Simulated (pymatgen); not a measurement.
# NaFeAs: X-ray and neutron lines compared

NaFeAs (space group P4/nmm, No. 129); a = 3.877 Å and c = 7.322 Å (computed by DFT). The two patterns below are simulations from the same structure, for X-rays of 0.1173 Å and neutrons of 1.594 Å (without magnetic scattering). The axis Q = 4π sin θ/λ doesn’t depend on the wavelength, so lines of the same planes stand at the same place.

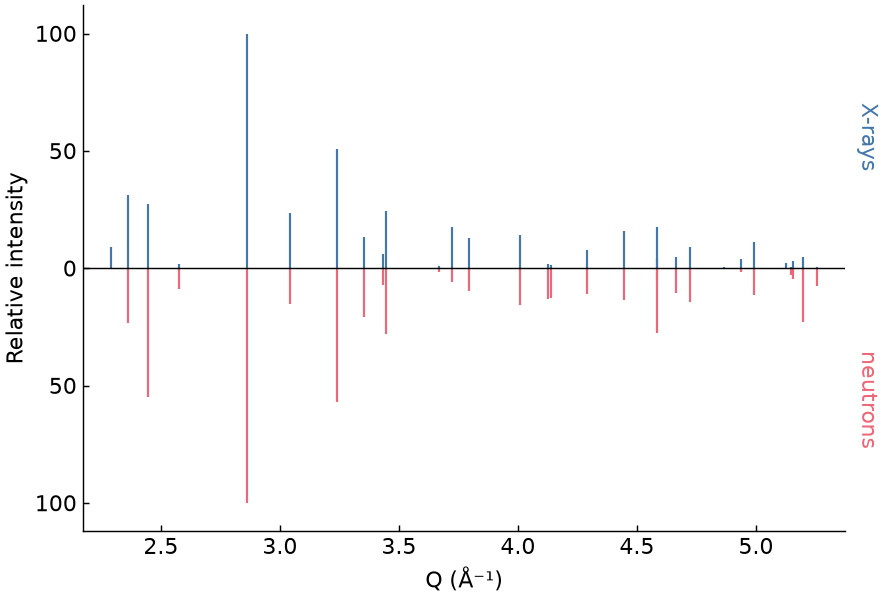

(112), at d = 2.194 Å, is the strongest line with both in the range shown. (111) goes from 28 % with X-rays to 55 % with neutrons. X-rays scatter from electrons, so As with 33 of them outweighs Na with 11, and the atoms' scattering falls off towards high Q. Neutrons scatter from nuclei, without such a fall-off, and with scattering lengths that have nothing to do with the number of electrons: 6.6 fm for As, 9.4 fm for Fe and 3.6 fm for Na. The X-ray pattern was computed with the atoms at rest, the neutron pattern with B factors of 1.0 to 1.2 Å². Both patterns are scaled to their strongest line in the range shown; lines under about 1 % are missing.

Wall times of the underlying runs (pymatgen, NaFeAs), all on 1 thread of Arm Neoverse V1, shared host:

| run | wall time |
| --- | --- |
| X-ray powder pattern | 1.5 s |
| neutron powder pattern | 1.6 s |
